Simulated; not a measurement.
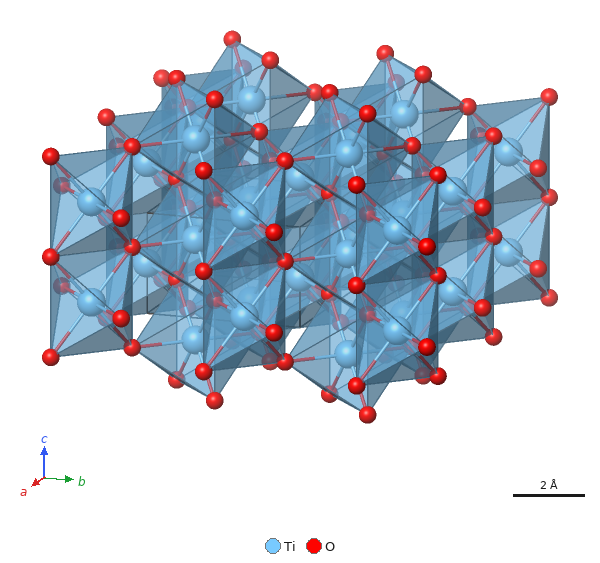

Figure 1. The input geometry (polyhedral view of the cell of the calculation, repeated 2 × 2 × 2, seen slightly off an axis; polyhedra are completed across the faces of the cell). An atom can appear more than once, as a periodic image.

## TiO2: single-point calculation

- system: TiO2 (P4₂/mnm, 6 atoms in the cell)
- method: DFT, PBE, plane waves, PAW, no spin polarisation

The structure derives from a Materials Project entry.

Log
```
Engine: dft, x86_64-unknown-linux-gnu
Pseudopotentials: kind: paw
Pseudopotential: Ti, paw, valence charge 12, recommended cutoff 420 eV (normal), Ti.paw
Pseudopotential: O, paw, valence charge 6, recommended cutoff 420 eV (normal), O.paw
Functional definition: PBE
  parameter kappa = 0.804
  parameter beta = 0.06672455060314922
  exchange = pbe_x(kappa = kappa, mu = beta*pi^2/3)
  correlation = pbe_c(beta = beta)
Crystal: 6 atoms, lattice volume = 63.902 Å³
Basis set: ecut = 420 eV, 1241 PW (Γ), exchange–correlation on 64×64×40 points (8 copies of the dense FFT grid, shifted against one another)
Bands: 30, of which v1, the nominal top of the filled ones, is band 24 counted from 1 (23 counted from 0)
Symmetry: 16 space group operations
Space group: P42/mnm (ITA 136), of the structure as read, at distance tolerance 4.0e-5 Å
k-points: 60 of 360
Non-local potential: Ti, projectors of the file, l = 0: 3, l = 1: 2, l = 2: 3, l = 3: 1
Non-local potential: O, projectors of the file, l = 0: 2, l = 1: 2, l = 2: 1
PAW form: soft (Blöchl's): semilocal exchange-correlation on the pseudo side does not see the compensation charge
PAW one-centre angular grid: Ti, 590 points (default); XC on 64 Gauss nodes
PAW one-centre angular grid: O, 110 points (default); XC on 64 Gauss nodes
Initial density: superposition of atomic densities (neutral atoms: chi_scale 0, normalization atom), corrected by the library's trained network
Initial wavefunctions: pseudopotential atomic-orbital guess
Functional: x = pbe(κ = 0.804, μ = 0.2195149727645171), c = pbe(β = 0.06672455060314922)
SCF iter   1: F=—  HF=-7277.304133 eV  |F-HF|=—  |Δ(HF+E_count)|=         —  Δρ=2.29e-3  dr2=2.21e-3  ethr=1.77e-3  ⟨swp⟩=5.6  Hψ=7341  notcnv=0
preconditioner: auto → Resta (q_TF=auto, 2.601 Å⁻¹)  ε∞=9.0  [insulator: Δε(μ)=1.837 eV  Ē_g=9.289 eV  σ=0.020 eV  W_gap=1.00  n_scr=18 (ndim 8)  ℏωp=26.3 eV  f_vac=0.021  D(μ)=0.00/eV (n_scr^D=0)  ε∞_Penn≈9.0]
SCF iter   2: F=—  HF=-7277.304816 eV  |F-HF|=—  |Δ(HF+E_count)|=   6.84e-4  Δρ=1.41e-3  dr2=7.18e-4  ethr=4.60e-6  ⟨swp⟩=2.6  Hψ=3689  notcnv=0  defer=92
SCF iter   3: F=—  HF=-7277.305000 eV  |F-HF|=—  |Δ(HF+E_count)|=   1.83e-4  Δρ=6.82e-4  dr2=1.50e-4  ethr=1.50e-6  ⟨swp⟩=2.0  Hψ=2692  notcnv=0  defer=92
SCF iter   4: F=—  HF=-7277.305176 eV  |F-HF|=—  |Δ(HF+E_count)|=   1.76e-4  Δρ=2.43e-4  dr2=2.50e-5  ethr=3.12e-7  ⟨swp⟩=2.6  Hψ=2853  notcnv=0  defer=92
SCF iter   5: F=—  HF=-7277.305229 eV  |F-HF|=—  |Δ(HF+E_count)|=   5.27e-5  Δρ=4.82e-5  dr2=1.49e-6  ethr=5.21e-8  ⟨swp⟩=2.0  Hψ=2473  notcnv=0  defer=92
SCF iter   6: F=-7277.305230 eV  HF=-7277.305229 eV  |F-HF|=3.22e-8  |Δ(HF+E_count)|=   7.51e-7  Δρ=8.32e-6  dr2=7.07e-8  ethr=2.08e-10  ⟨swp⟩=6.1  Hψ=8184  notcnv=0
SCF 1 converged in 6 iterations: F = -7277.305230 eV  dr2 = 7.07e-8
  greatest PAW one-centre occupation: 0.999 electrons in one spin orbital (limit 2), on the Ti atom at site 1 (counted from 0), in its partial waves of l = 0
```

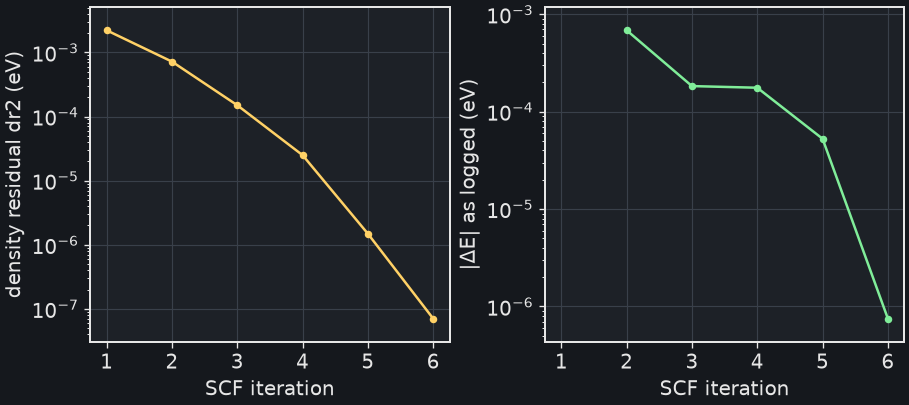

Figure 2. Convergence of the self-consistent field: density residual dr2 and size of the energy change against the SCF iteration. The residual falls at every step.

```
SCF converged after 6 iterations
Free energy (F): -7277.305230 eV
Harris-Foulkes:  -7277.305229 eV  (|F-HF|=3.22e-8)
Internal energy: -7277.305230 eV  (E = F + TS)
E sigma→0 (E₀):  -7277.305230 eV
Fermi energy:    9.690947 eV
--- Per-component energies (eV) ---
  E_band       = -406.878796
  E_kinetic    = 1244.038497
  E_local      = -3130.441357  (includes V_loc(G=0)·N_el)
  E_nonlocal   = 196.262412
  E_hartree    = 1190.707455
  E_xc         = -492.100124
  E_vxc        = -623.172394  (∫ρ·V_xc dr)
  E_paw        = -2721.454080  (= ΣΔE_a)
  E_vpaw       = -474.981023  (= ΣTr[D̂ρ^β])
  E_aug_tail   = 0.010243  (compensation charges beyond the density's cutoff)
  E_ewald      = -3564.328275
  E_smearing   = -0.000000  (= −TS)
  E_closure    = -0.000000  (closes the sum)
  Σ components = -7277.305230   (vs F -7277.305230, Δ=0.00e0)
--- Forces (eV/Å), atoms counted from 1 ---
  atom   1  Ti     0.00000000     0.00000000     0.00000000
  atom   2  Ti     0.00000000    -0.00000000     0.00000000
  atom   3  O     -0.00008169    -0.00008169     0.00000000
  atom   4  O      0.00008169    -0.00008169     0.00000000
  atom   5  O     -0.00008169     0.00008169     0.00000000
  atom   6  O      0.00008169     0.00008169     0.00000000
  max |Σ_I F_I| component: 2.49e-18 eV/Å
--- Stress (GPa, compression-positive) ---
        0.013194       0.000000       0.000000
        0.000000       0.013194       0.000000
        0.000000       0.000000       0.001144
  P = ⅓ Tr σ = 0.0092 GPa (0.092 kbar)
--- Band table (eV; the first three rows and the last of 60) ---
  k-point 0: bands = ["-48.1380", "-48.1232", "-24.4357", "-24.4357", "-24.2845", "-24.2845", "-24.2431", "-24.2127", "-9.3142", "-8.1845", "-7.4968", "-7.4968", "3.1220", "3.5572", "4.0267", "5.0558", "5.0558", "6.2576", "6.2576", "6.8791", "8.1001", "8.3342", "8.3342", "8.7612", "10.6207", "10.9054", "11.1738", "11.2496", "11.2496", "13.0010"]
  k-point 1: bands = ["-48.1339", "-48.1198", "-24.4250", "-24.4250", "-24.2850", "-24.2825", "-24.2825", "-24.2566", "-9.2122", "-8.1261", "-7.5439", "-7.5439", "3.2668", "3.6667", "4.1403", "4.9291", "4.9291", "6.4735", "6.4735", "6.5728", "7.6807", "8.1374", "8.1374", "8.7239", "10.8692", "11.0028", "11.1015", "11.3741", "11.3741", "13.1544"]
  k-point 2: bands = ["-48.1231", "-48.1111", "-24.3963", "-24.3963", "-24.3930", "-24.3701", "-24.2778", "-24.2778", "-8.9337", "-7.9822", "-7.6669", "-7.6669", "3.6616", "3.9558", "4.4754", "4.7772", "4.7772", "5.8889", "6.8129", "6.8588", "6.8588", "7.6344", "7.6344", "8.5433", "10.9795", "11.1895", "11.3357", "11.6761", "11.6761", "12.9290"]
  k-point 59: bands = ["-48.0913", "-48.0913", "-24.6613", "-24.6613", "-24.3013", "-24.3013", "-24.2875", "-24.2875", "-8.0712", "-8.0712", "-7.7863", "-7.7863", "4.2018", "4.2018", "4.3033", "4.3033", "5.3275", "5.3275", "6.0559", "6.0559", "7.5534", "7.5534", "8.0951", "8.0951", "11.3170", "11.3170", "11.9308", "11.9308", "11.9662", "11.9662"]
```

This output came from the following input.

Input file
```yaml
crystal:
  lattice:
    - [4.6433174299, 0.0, 0.0]
    - [0.0, 4.6433174299, 0.0]
    - [0.0, 0.0, 2.963868316]
  atoms:
    - { symbol: Ti, position: [0.5, 0.5, 0.0] }
    - { symbol: Ti, position: [0.0, 0.0, 0.5] }
    - { symbol: O, position: [0.6948714791, 0.6948714791, 0.5] }
    - { symbol: O, position: [0.8051285209, 0.1948714791, 0.0] }
    - { symbol: O, position: [0.1948714791, 0.8051285209, 0.0] }
    - { symbol: O, position: [0.3051285209, 0.3051285209, 0.5] }
kpoints:
  mp_grid: { grid: [6, 6, 10] }
hamiltonian:
  xc: pbe
scf:
  occupations: { method: gaussian, width: 0.02 }
output:
  forces: true
  eigenvalues: true
  stress: true
```

Run as:
```bash
dft run input.yaml --threads 2 --pin off --max-ram 5120MiB --backend cpu --events-out ev --progress --plain --runs-dir out
```

Summary

```json
{"quantity": "outcome", "value": "converged"}
{"quantity": "space group (tolerance 0.01 Å)", "value": "P4₂/mnm (136)"}
{"quantity": "electrons treated", "value": "48"}
{"quantity": "free energy", "value": "−7277.3052 eV"}
{"quantity": "Fermi energy", "value": "9.691 eV"}
{"quantity": "gap on the k-point mesh", "value": "1.86 eV"}
{"quantity": "pressure", "value": "0.01 GPa"}
{"quantity": "largest force (length of the vector)", "value": "under 0.001 eV/Å"}
{"quantity": "hardware", "value": "2 threads of Intel Xeon @ 2.70GHz, 189 GiB of memory available, shared host"}
{"quantity": "wall time", "value": "3 s (CPU time 5.7 s)"}
{"quantity": "peak memory", "value": "0.41 GiB"}
```

Notes

Settings chosen away from the usual ones: basis.ecutwfc removed.
